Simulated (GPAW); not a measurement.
## A GW run on SnS in GPAW, with inputs changed

A base run on SnS, then changed inputs.

Program: GPAW 26.7.0. Level of theory: PBE and many-body steps on it, plane waves. Results are calculated unless marked as measured.

## (1) The starting structure

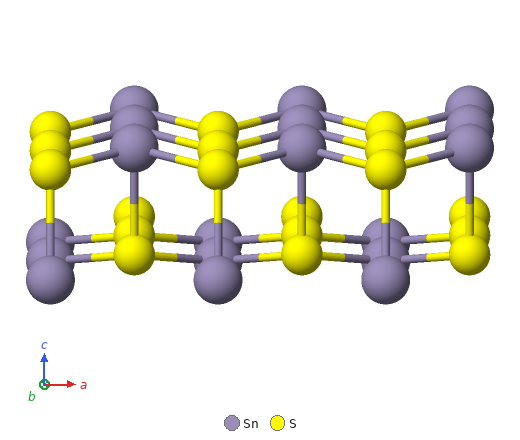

Start, viewed nearly edge on; tin purple, sulfur yellow. 3×3×1 cells are drawn.

The cell holds 4 atoms: 2 Sn and 2 S. Cell: a = 3.987 Å, b = 4.334 Å, c = 13.900 Å, α = 90.0°, β = 90.0°, γ = 90.0°. It derives from SnS. Vacuum lies along c.

As a file:

```xyz
4
Lattice="3.9870 0.0000 0.0000 0.0000 4.3340 0.0000 0.0000 0.0000 13.9000" Properties=species:S:1:pos:R:3
Sn    0.9968    1.6478    5.4873
Sn    2.9903    3.8148    8.4127
S     0.9968    2.0773    8.0790
S     2.9903    4.2443    5.8210
```

## (2) Base

This step: GPAW 26.7.0; G0W0 on PBE, plane waves, PAW.

Now the one-shot GW correction: screening in the RPA, then the self-energy of the levels asked for.

File run.py:

```python
import json
import numpy as np
from gpaw.mpi import world
from gpaw.response.g0w0 import G0W0

gw = G0W0('full.gpw',
    filename='gw',
    kpts=[0],
    bands=(18, 22),
    ecut=18,
    nbands=41,
    truncation='2D',
    integrate_gamma='sphere',
    q0_correction=True,
    frequencies={'type': 'nonlinear', 'domega0': 0.15, 'omega2': 15.0},
    eta=0.1,
    nblocksmax=True)
gw.calculate()
res = {mode: {k: v for k, v in r.items() if k != 'sigma_eskwn'}
       for mode, r in gw.all_results.items()}

if world.rank == 0:
    with open('result.json', 'w') as f:
        json.dump(res, f, default=lambda x: x.tolist())
```

Started as:

```
$ mpirun -n 8 gpaw python run.py
```

Numbers of over 12 decimals in the logs are rounded to 6 here.

The program printed:

```text
Using integrator: PointIntegrator
NonLinearFrequencyDescriptor(from 0.000 to 33.493 eV, 117 points)
Nonperiodic BCs:  [False False  True]
Using integrator: PointIntegrator
NonLinearFrequencyDescriptor(from 0.000 to 33.493 eV, 117 points)
Nonperiodic BCs:  [False False  True]
Applying analytical 2D correction to W:
    Evaluating Gamma point contribution to W on a 19x27x1 grid
  ___  _ _ _
 |   || | | |
 | | || | | |
 |__ ||_____|
 |___|

BZ k-points: Symmetries present (total): 1

  [... matrices ...]
24 k-points: 6 x 4 x 1 Monkhorst-Pack grid + [1/12,1/8,0.000000]
14 k-points in the irreducible part of the Brillouin zone
       k-points in crystal coordinates                weights
   0:     0.00000000    0.00000000    0.00000000          1/24
   1:     0.00000000    0.25000000    0.00000000          2/24
   2:     0.00000000    0.50000000    0.00000000          1/24
   3:     0.16666667   -0.25000000    0.00000000          2/24
   4:     0.16666667    0.00000000    0.00000000          2/24
   5:     0.16666667    0.25000000    0.00000000          2/24
   6:     0.16666667    0.50000000    0.00000000          2/24
   7:     0.33333333   -0.25000000    0.00000000          2/24
   8:     0.33333333    0.00000000    0.00000000          2/24
   9:     0.33333333    0.25000000    0.00000000          2/24
          ...
  13:     0.50000000    0.50000000    0.00000000          1/24

Distributing spins, k-points and bands (1 x 1 x 4) over 2 processes
Number of blocks: 4

Quasi particle states:
k-points (IBZ indices): [0]
Band range: (18, 22)
  [... matrices ...]
Computational parameters:
Plane wave cut-off: 18 eV
Number of bands: 41
Coulomb cutoff: 2D
Broadening: 0.1 eV

fxc modes: GW
Kernel: RPA
Using full-frequency real axis integration
Summing all q:

Calculating screened Coulomb potential
2D Coulomb truncation
NonLinearFrequencyDescriptor(from 0.000 to 33.493 eV, 117 points)
Removing empty qpoint cache files...

Calculating chi0 body with:
    Ground state adapter containing:
    Number of spins: 1
    Number of kpoints: 24
    Number of irreducible kpoints: 14
    Number of completely occupied states: 20
    Number of partially occupied states: 20
    Occupied states memory: 10.25390625 M / cpu

    Linear response parametrization:
    q_c: [1.3877787807814457e-17, 0.0, 0.0]
    Number of frequency points: 117
    Planewave cutoff: 18.0
    Number of bands: 41
    Number of planewaves: 41
    Broadening (eta): 0.1
    comm.size: 8
    kncomm.size: 2
    blockcomm.size: 4

    Memory estimate of potentially large arrays:
        chi0_wGG: 0.750263 M / cpu
Integrating chi0 body.

Symmetries of q_c:
    Direct symmetries (Uq -> q): 1
    Indirect symmetries (TUq -> q): 1
In total 2 allowed symmetries.

  [... matrices ...]
14 groups of equivalent kpoints. 41.666667% reduction.

Integral kind: spectral function
Integrating chi0 head and wings.

Symmetries of q_c:
    Direct symmetries (Uq -> q): 1
    Indirect symmetries (TUq -> q): 1
In total 2 allowed symmetries.

  [... matrices ...]
14 groups of equivalent kpoints. 41.666667% reduction.

Integral kind: spectral function wings

Calculating chi0 body with:
    Ground state adapter containing:
    Number of spins: 1
    Number of kpoints: 24
    Number of irreducible kpoints: 14
    Number of completely occupied states: 20
    Number of partially occupied states: 20
    Occupied states memory: 10.25390625 M / cpu

[... the further q-points ...]

Results:
f:      Occupation numbers
eps:     KS-eigenvalues [eV]
vxc:     KS vxc [eV]
exx:     Exact exchange [eV]
sigma:   Self-energies [eV]
dsigma:  Self-energy derivatives
Z:       Renormalization factors
qp:      QP-energies [eV]

k-point 0 (0): (0.000, 0.000, 0.000)                GW
band       f     eps     vxc     exx   sigma  dsigma       Z      qp
                                                                   GW
  18   1.000  -2.200 -13.768 -16.635   2.919  -0.393   0.718  -2.162
  19   1.000  -0.567 -15.103 -17.066   2.292  -0.328   0.753  -0.320
  20   0.000   1.072  -8.963  -5.601  -1.933  -0.278   0.782   2.190
  21   0.000   2.735 -10.677  -6.519  -2.323  -0.301   0.769   4.145
```

Run time: 93 s. Hardware: 8 MPI ranks of Arm Neoverse V1, shared host; peak memory 3.2 GiB; 8.3 min of CPU time.

Numbers from this step:

| Property | Result |
| --- | --- |
| G0W0 gap on the points computed | 2.509 eV |
| least direct G0W0 gap on the computed points | 2.509 eV |
| Z at the valence top | 0.7532 |
| Z at the conduction bottom | 0.7823 |
| starting gap on the mesh | 1.639 eV |
| k of the valence top | 0, 0, 0 |
| k of the conduction bottom | 0, 0, 0 |

The gap on the mesh goes from 1.64 eV to 2.51 eV, a correction of +0.87 eV.

## (3) No empty band in the sums

Changes to run.py since step 2:

```diff
@@ -9,4 +9,4 @@
     bands=(18, 22),
-    ecut=18,
-    nbands=41,
+    ecut=24,
+    nbands=20,
     truncation='2D',
```

Started as:

```
$ mpirun -n 8 gpaw python run.py
```

The program printed:

```text
Using integrator: PointIntegrator
NonLinearFrequencyDescriptor(from 0.000 to 21.145 eV, 90 points)
Nonperiodic BCs:  [False False  True]
Using integrator: PointIntegrator
NonLinearFrequencyDescriptor(from 0.000 to 21.145 eV, 90 points)
Nonperiodic BCs:  [False False  True]
Applying analytical 2D correction to W:
    Evaluating Gamma point contribution to W on a 19x27x1 grid
  ___  _ _ _
 |   || | | |
 | | || | | |
 |__ ||_____|
 |___|

BZ k-points: Symmetries present (total): 1

  [... matrices ...]
24 k-points: 6 x 4 x 1 Monkhorst-Pack grid + [1/12,1/8,0.000000]
14 k-points in the irreducible part of the Brillouin zone
       k-points in crystal coordinates                weights
   0:     0.00000000    0.00000000    0.00000000          1/24
   1:     0.00000000    0.25000000    0.00000000          2/24
   2:     0.00000000    0.50000000    0.00000000          1/24
[...]
9:     0.33333333    0.25000000    0.00000000          2/24
          ...
  13:     0.50000000    0.50000000    0.00000000          1/24

Distributing spins, k-points and bands (1 x 1 x 4) over 1 process
Number of blocks: 8

Quasi particle states:
k-points (IBZ indices): [0]
Band range: (18, 22)
  [... matrices ...]
Computational parameters:
Plane wave cut-off: 24 eV
Number of bands: 20
Coulomb cutoff: 2D
Broadening: 0.1 eV

fxc modes: GW
Kernel: RPA
Using full-frequency real axis integration
Summing all q:

Calculating screened Coulomb potential
2D Coulomb truncation
NonLinearFrequencyDescriptor(from 0.000 to 21.145 eV, 90 points)
Removing empty qpoint cache files...

Calculating chi0 body with:
    Ground state adapter containing:
    Number of spins: 1
    Number of kpoints: 24
    Number of irreducible kpoints: 14
    Number of completely occupied states: 20
    Number of partially occupied states: 20
    Occupied states memory: 10.25390625 M / cpu

    Linear response parametrization:
    q_c: [1.3877787807814457e-17, 0.0, 0.0]
    Number of frequency points: 90
    Planewave cutoff: 24.0
    Number of bands: 20
    Number of planewaves: 67
    Broadening (eta): 0.1
    comm.size: 8
    kncomm.size: 1
    blockcomm.size: 8

    Memory estimate of potentially large arrays:
        chi0_wGG: 0.770588 M / cpu
Integrating chi0 body.

Symmetries of q_c:
    Direct symmetries (Uq -> q): 1
    Indirect symmetries (TUq -> q): 1
In total 2 allowed symmetries.

  [... matrices ...]
14 groups of equivalent kpoints. 41.666667% reduction.

Integral kind: spectral function
Integrating chi0 head and wings.

Symmetries of q_c:
    Direct symmetries (Uq -> q): 1
    Indirect symmetries (TUq -> q): 1
In total 2 allowed symmetries.

  [... matrices ...]
14 groups of equivalent kpoints. 41.666667% reduction.

Integral kind: spectral function wings

Calculating chi0 body with:
    Ground state adapter containing:
    Number of spins: 1
    Number of kpoints: 24
    Number of irreducible kpoints: 14
    Number of completely occupied states: 20
    Number of partially occupied states: 20
    Occupied states memory: 10.25390625 M / cpu

[... the further q-points ...]

Results:
f:      Occupation numbers
eps:     KS-eigenvalues [eV]
vxc:     KS vxc [eV]
exx:     Exact exchange [eV]
sigma:   Self-energies [eV]
dsigma:  Self-energy derivatives
Z:       Renormalization factors
qp:      QP-energies [eV]

k-point 0 (0): (0.000, 0.000, 0.000)                GW
band       f     eps     vxc     exx   sigma  dsigma       Z      qp
                                                                   GW
  18   1.000  -2.200 -13.768 -16.635   0.000   0.000   1.000  -5.067
  19   1.000  -0.567 -15.103 -17.066   0.000   0.000   1.000  -2.530
  20   0.000   1.072  -8.963  -5.601   0.000   0.000   1.000   4.434
  21   0.000   2.735 -10.677  -6.519   0.000   0.000   1.000   6.893
```

Run time: 39 s. Hardware: 8 MPI ranks; peak memory 2.8 GiB.

The run ended normally, though the input holds a fault or crude settings.

The fault put into this input: no empty band in the sums. It printed a gap of 6.96 eV, an artefact of the input.

## (4) Side by side

Times are wall times on 8 MPI ranks of Arm Neoverse V1, shared host. The host was busy with other work, so they are no guide to cost.

```csv
run,mesh,bands,screening cutoff (eV),DFT gap (eV),gap on the mesh (eV),direct (eV),time
base,6×4×1,41,18,1.639,2.509,2.509,93 s
```

## (5) What came out

```
base         : 2.509 eV
known limits : not at the basis limit; no spin-orbit coupling
```

What this shows: Bands and cutoff are finite, so the gap is not at the basis limit. The miss can reach some tenths of an eV and take either sign; the mesh is an error of its own. These stock PAW sets were not made for GW. In the G0W0 run levels were corrected at 1 k point alone, so a gap called «on the mesh» is the least over those, and an edge elsewhere would be missed. A denser mesh or path gives a starting gap of 1.52 eV: the GW mesh misses a band edge, so its gaps are not the fundamental one. Mesh or cutoff lie under what a gap needs, so these runs test behaviour and cost; their gaps are not to be quoted. The many-body steps are scalar-relativistic: spin-orbit coupling is not in them.

[Paths, hosts, dates, memory and timing lines, banners, echoed tables and standing remarks are left out of the program output.]

[Logs are printed without paths, hosts, clocks, repeated set-up lines and the standing remarks that a program may print on its own settings, such as how far it seeks lower states.]

[Runs of the session that timed out or met a known fault of the program may be left out.]

[Hosts, paths, dates, database ids (printed as entryN), source tags and the programs' standing remarks are cut or masked in the printed files.]
